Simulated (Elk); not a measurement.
# Li2O (Fm-3m): optical spectra by all-electron TDDFT kernels and BSE, part 2 of 2

Aim: the absorption spectrum of Li2O (Fm-3m) from independent particles, RPA, two TDDFT kernels and the Bethe-Salpeter equation.

Elk 11.2.3 (patched build); PBE with a scissors shift, linear response and BSE, all-electron APW+lo. Known limits of the many-body steps: not at the basis limit; coarse k mesh; bindings not settled in the k mesh.

So far. Step 7 (Bootstrap kernel): ε(0) = 3.02, tallest peak 15.7 at 8.52 eV. Step 8 (Adiabatic LDA kernel): ε(0) = 2.54, tallest peak 4.63 at 14.99 eV.

### 10. BSE

Level of this step: Bethe-Salpeter equation on PBE with a scissors shift, all-electron APW+lo (Elk).

Light makes an electron and a hole together. The Bethe-Salpeter equation adds their screened attraction and their exchange, in a window of bands around the gap.

elk.in reads:

```
tasks
  185
  186
  187

xctype
  20

rgkmax
  8.5

gmaxvr
  18.0

lmaxapw
  10

lmaxo
  8

nxlo
  2

lorbcnd
  .true.

autolinengy
  .true.

tshift
  .false.

ngridk
  4 4 4

vkloff
  0.05 0.15 0.25

nempty
  10

swidth
  0.00551

scissor
  0.08228

gmaxrf
  2.5

wplot
  330 100 0
  0.0 0.6080

optcomp
  1 1
  2 2
  3 3

nvbse
  4

ncbse
  4

sppath
  './'

avec
  -0.0000000000 4.3558187173 4.3558187173
  4.3558187173 0.0000000000 4.3558187173
  4.3558187173 4.3558187173 -0.0000000000

atoms
  2
  'Li.in'
  2
  0.2500000000 0.2500000000 0.2500000000
  0.7500000000 0.7500000000 0.7500000000
  'O.in'
  1
  0.0000000000 0.0000000000 0.0000000000
```

Run with:

```bash
$ OMP_NUM_THREADS=4 elk > log
```

Numbers of over 12 decimals in the logs are rounded to 6 here.

The program printed:

```text
┌─────────────────────────────────┐
│ Elk code version 11.2.3 started │
└─────────────────────────────────┘

Info(readinput): the functional depends on the density's gradient
 muffin-tin radial points multiplied by    2.00000
 (not where nrmtscf is given)

┌────────────────────┐
│ Current task : 185 │
└────────────────────┘

Info(writehmlbse): setting up BSE Hamiltonian matrix
Info(hmlxbse): 1 of 64 k-points
Info(hmlxbse): 2 of 64 k-points
[... further progress lines ...]

Info(writehmlbse): BSE Hamiltonian matrix written to HMLBSE.OUT

┌────────────────────┐
│ Current task : 186 │
└────────────────────┘
Info(writeevbse): diagonalising the BSE Hamiltonian matrix

Info(writeevbse):
 BSE eigenvectors and eigenvalues written to EVBSE.OUT
 BSE eigenvalues written to EIGVAL_BSE.OUT

┌────────────────────┐
│ Current task : 187 │
└────────────────────┘

Info(dielectric_bse):
 dielectric tensor written to EPSILON_BSE_ij.OUT
 for components
  i = 1, j = 1
  i = 2, j = 2
  i = 3, j = 3

┌──────────────────┐
│ Elk code stopped │
└──────────────────┘
```

Wall time 48 s (4 threads of Arm Neoverse V1, shared host); peak memory 0.16 GiB.

ε(0) = 2.80, tallest peak 11.9 at 7.12 eV; lowest state 6.229 eV.

The ε₂, BSE has structure finer than the step of the table below, so its rows give means over 1 eV, whole bins alone (the curve runs from 0 to 16.5 eV). Peaks (eV: height): 6.3: 7.77, 7.1: 11.9, 8.5: 3.26, 11.2: 4.41, 12.6: 5.10, 13.4: 3.12.

Broadening 0.15 eV; scissors 2.24 eV from TB09; shifted mesh; transition window only; mean of xx, yy and zz. Limits: finite bands, cutoff and mesh; coarse k mesh; exciton not shown settled in the k mesh. Table of ε₂, BSE by photon energy; means over each step:

```
photon energy (eV)  ε₂, BSE
                 1  0.00907
                 2   0.0205
                 3   0.0389
                 4   0.0781
                 5    0.220
                 6     3.06
                 7     5.99
                 8     2.51
                 9     2.05
                10    0.672
                11     2.05
                12     2.27
                13     2.91
                14     1.19
                15    0.870
```

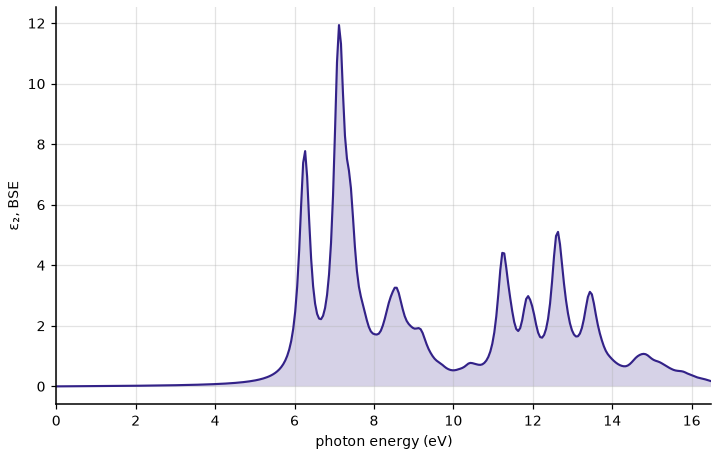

ε₂, BSE against photon energy.

### 11. BSE, triplet (no exchange term)

Changes to elk.in since step 10:

```diff
@@ -65,2 +65,5 @@
 
+hxbse
+  .false.
+
 sppath
```

Run with:

```bash
$ OMP_NUM_THREADS=4 elk > log
```

The program printed:

```text
┌─────────────────────────────────┐
│ Elk code version 11.2.3 started │
└─────────────────────────────────┘

Info(readinput): the functional depends on the density's gradient
 muffin-tin radial points multiplied by    2.00000
 (not where nrmtscf is given)

┌────────────────────┐
│ Current task : 185 │
└────────────────────┘

Info(writehmlbse): setting up BSE Hamiltonian matrix
Info(hmldbse): 1 of 64 k-points
Info(hmldbse): 2 of 64 k-points
[... further progress lines ...]

Info(writehmlbse): BSE Hamiltonian matrix written to HMLBSE.OUT

┌────────────────────┐
│ Current task : 186 │
└────────────────────┘
Info(writeevbse): diagonalising the BSE Hamiltonian matrix

Info(writeevbse):
 BSE eigenvectors and eigenvalues written to EVBSE.OUT
 BSE eigenvalues written to EIGVAL_BSE.OUT

┌────────────────────┐
│ Current task : 187 │
└────────────────────┘

Info(dielectric_bse):
 dielectric tensor written to EPSILON_BSE_ij.OUT
 for components
  i = 1, j = 1
  i = 2, j = 2
  i = 3, j = 3

┌──────────────────┐
│ Elk code stopped │
└──────────────────┘
```

Run time: 34 s. Hardware: 4 threads; peak memory 0.14 GiB.

The lowest triplet lies at 6.050 eV; without spin-orbit coupling triplets are dark, so no spectrum is read.

### 12. BSE, no direct term

Changes to elk.in since step 11:

```diff
@@ -65,3 +65,3 @@
 
-hxbse
+hdbse
   .false.
```

Run with:

```bash
$ OMP_NUM_THREADS=4 elk > log
```

The program printed:

```text
┌─────────────────────────────────┐
│ Elk code version 11.2.3 started │
└─────────────────────────────────┘

Info(readinput): the functional depends on the density's gradient
 muffin-tin radial points multiplied by    2.00000
 (not where nrmtscf is given)

┌────────────────────┐
│ Current task : 185 │
└────────────────────┘

Info(writehmlbse): setting up BSE Hamiltonian matrix
Info(hmlxbse): 1 of 64 k-points
Info(hmlxbse): 2 of 64 k-points
[... further progress lines ...]

Info(writehmlbse): BSE Hamiltonian matrix written to HMLBSE.OUT

┌────────────────────┐
│ Current task : 186 │
└────────────────────┘
Info(writeevbse): diagonalising the BSE Hamiltonian matrix

Info(writeevbse):
 BSE eigenvectors and eigenvalues written to EVBSE.OUT
 BSE eigenvalues written to EIGVAL_BSE.OUT

┌────────────────────┐
│ Current task : 187 │
└────────────────────┘

Info(dielectric_bse):
 dielectric tensor written to EPSILON_BSE_ij.OUT
 for components
  i = 1, j = 1
  i = 2, j = 2
  i = 3, j = 3

┌──────────────────┐
│ Elk code stopped │
└──────────────────┘
```

Wall time 17 s (4 threads); peak memory 0.16 GiB.

ε(0) = 2.28, tallest peak 5.02 at 15.04 eV; lowest state 7.661 eV.

### 13. BSE, fewer transitions

Changes to elk.in since step 12:

```diff
@@ -60,9 +60,6 @@
 nvbse
-  4
+  3
 
 ncbse
-  4
-
-hdbse
-  .false.
+  3
```

Run with:

```bash
$ OMP_NUM_THREADS=4 elk > log
```

The program printed:

```text
┌─────────────────────────────────┐
│ Elk code version 11.2.3 started │
└─────────────────────────────────┘

Info(readinput): the functional depends on the density's gradient
 muffin-tin radial points multiplied by    2.00000
 (not where nrmtscf is given)

┌────────────────────┐
│ Current task : 185 │
└────────────────────┘

Info(writehmlbse): setting up BSE Hamiltonian matrix
Info(hmlxbse): 1 of 64 k-points
Info(hmlxbse): 2 of 64 k-points
[... further progress lines ...]

Info(writehmlbse): BSE Hamiltonian matrix written to HMLBSE.OUT

┌────────────────────┐
│ Current task : 186 │
└────────────────────┘
Info(writeevbse): diagonalising the BSE Hamiltonian matrix

Info(writeevbse):
 BSE eigenvectors and eigenvalues written to EVBSE.OUT
 BSE eigenvalues written to EIGVAL_BSE.OUT

┌────────────────────┐
│ Current task : 187 │
└────────────────────┘

Info(dielectric_bse):
 dielectric tensor written to EPSILON_BSE_ij.OUT
 for components
  i = 1, j = 1
  i = 2, j = 2
  i = 3, j = 3

┌──────────────────┐
│ Elk code stopped │
└──────────────────┘
```

Elapsed: 35 s, on 4 threads; peak memory 0.12 GiB; 2.6 min of CPU time.

ε(0) = 2.58, tallest peak 11.4 at 7.12 eV; lowest state 6.232 eV.

### 14. BSE, beyond Tamm-Dancoff

Changes to elk.in since step 13:

```diff
@@ -60,6 +60,9 @@
 nvbse
-  3
+  4
 
 ncbse
-  3
+  4
+
+bsefull
+  .true.
```

Run with:

```bash
$ OMP_NUM_THREADS=4 elk > log
```

The program printed:

```text
┌─────────────────────────────────┐
│ Elk code version 11.2.3 started │
└─────────────────────────────────┘

Info(readinput): the functional depends on the density's gradient
 muffin-tin radial points multiplied by    2.00000
 (not where nrmtscf is given)

┌────────────────────┐
│ Current task : 185 │
└────────────────────┘

Info(writehmlbse): setting up BSE Hamiltonian matrix
Info(hmlxbse): 1 of 64 k-points
Info(hmlxbse): 2 of 64 k-points
[... further progress lines ...]

Info(writehmlbse): BSE Hamiltonian matrix written to HMLBSE.OUT

┌────────────────────┐
│ Current task : 186 │
└────────────────────┘
Info(writeevbse): diagonalising the BSE Hamiltonian matrix

Info(writeevbse):
 BSE eigenvectors and eigenvalues written to EVBSE.OUT
 BSE eigenvalues written to EIGVAL_BSE.OUT

┌────────────────────┐
│ Current task : 187 │
└────────────────────┘

Info(dielectric_bse):
 dielectric tensor written to EPSILON_BSE_ij.OUT
 for components
  i = 1, j = 1
  i = 2, j = 2
  i = 3, j = 3

┌──────────────────┐
│ Elk code stopped │
└──────────────────┘
```

It took 1.8 min on 4 threads; peak memory 0.24 GiB.

ε(0) = 2.80, tallest peak 11.8 at 7.12 eV; lowest state 6.226 eV.

### 15. BSE, no conduction bands

Changes to elk.in since step 14:

```diff
@@ -63,6 +63,3 @@
 ncbse
-  4
-
-bsefull
-  .true.
+  0
```

Run with:

```bash
$ OMP_NUM_THREADS=4 elk > log
```

The program printed:

```text
┌─────────────────────────────────┐
│ Elk code version 11.2.3 started │
└─────────────────────────────────┘

Info(readinput): the functional depends on the density's gradient
 muffin-tin radial points multiplied by    2.00000
 (not where nrmtscf is given)

┌────────────────────┐
│ Current task : 185 │
└────────────────────┘

Error(genidxbse): invalid number of valence or conduction transition states : 4 0
```

Wall time 0.29 s (4 threads); peak memory 0.07 GiB.

The run stopped with an error after 0.29 s.

The program's words: Error(genidxbse): invalid number of valence or conduction transition states : 4 0

The fault put into this input: no conduction bands.

### 16. The spectra together

All on the shifted 4×4×4 mesh, broadened by 0.15 eV. Times are wall times on 4 threads of Arm Neoverse V1, shared host, good to a factor of about two. BSE times leave out the screening step.

```csv
level,ε(0),tallest peak (eV),height,lowest state (eV),binding (eV),time
independent particles,2.64,14.89,5.63,-,-,1.4 s
RPA with local fields,2.48,14.99,4.18,-,-,3.5 s
bootstrap kernel,3.02,8.52,15.7,-,-,3.6 s
adiabatic LDA kernel,2.54,14.99,4.63,-,-,4.2 s
BSE,2.80,7.12,11.9,6.229,1.418,48 s
"BSE, triplet (no exchange term)",-,-,-,6.050,1.597,34 s
"BSE, no direct term",2.28,15.04,5.02,7.661,-0.014,17 s
"BSE, fewer transitions",2.58,7.12,11.4,6.232,1.415,35 s
"BSE, beyond Tamm-Dancoff",2.80,7.12,11.8,6.226,1.422,1.8 min
```

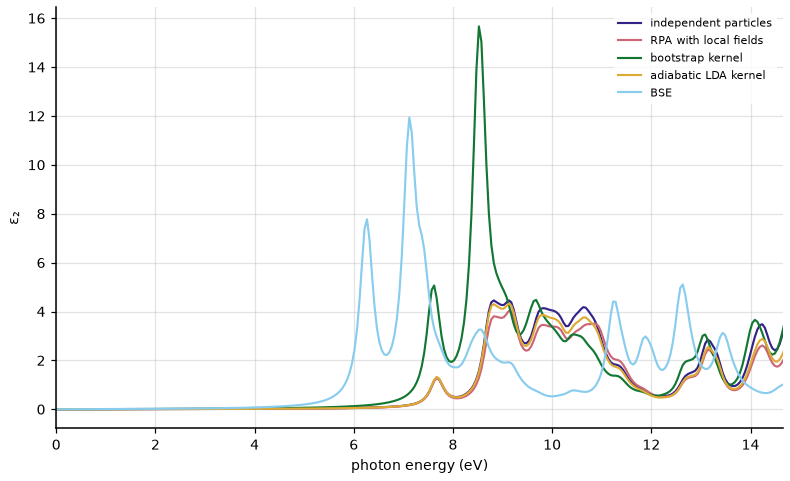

ε₂ at each level.

### 17. Outcome

- PBE gap: 5.00 eV
- TB09 gap: 7.54 eV (loop not fully converged; the shift rests on it)
- lowest exciton, BSE: 6.23 eV (not settled in the k mesh)
- kernel nearest to BSE: bootstrap kernel

Judged by the weight under ε₂ up to 1 eV above the direct gap, bootstrap kernel comes nearest to BSE (63 % of it); the others hold 12 % (independent particles), 11 % (adiabatic LDA kernel) and 11 % (RPA with local fields). BSE puts the lowest exciton at 6.23 eV, 1.42 eV under the least direct gap on this mesh; one mesh cell's Coulomb term is 1.42 eV, so the binding is not shown settled. Local fields lower ε(0) from 2.64 to 2.48. BSE gives 2.80 from its narrow window of bands, against 2.28 without the direct term. No kernel puts its tallest peak under the direct gap; smaller peaks under it are not judged by this test. The variant «triplet (no exchange term)» moves the lowest state by −0.179 eV. The variant «no direct term» moves the lowest state by +1.432 eV. The variant «fewer transitions» moves the lowest state by +0.003 eV. The variant «beyond Tamm-Dancoff» moves the lowest state by −0.004 eV. The mesh is coarse, so peak shapes are jagged and only trends between levels carry over. The shifted mesh breaks the symmetry, so axes that should agree can differ.

[Paths, hosts, dates, memory and timing lines, banners, echoed tables and standing remarks are left out of the program output.]

[Logs are printed without paths, hosts, clocks, repeated set-up lines and the standing remarks that a program may print on its own settings, such as how far it seeks lower states.]

[Runs of the session that timed out or met a known fault of the program may be left out.]

[Hosts, paths, dates, database ids (printed as entryN), source tags and the programs' standing remarks are cut or masked in the printed files.]
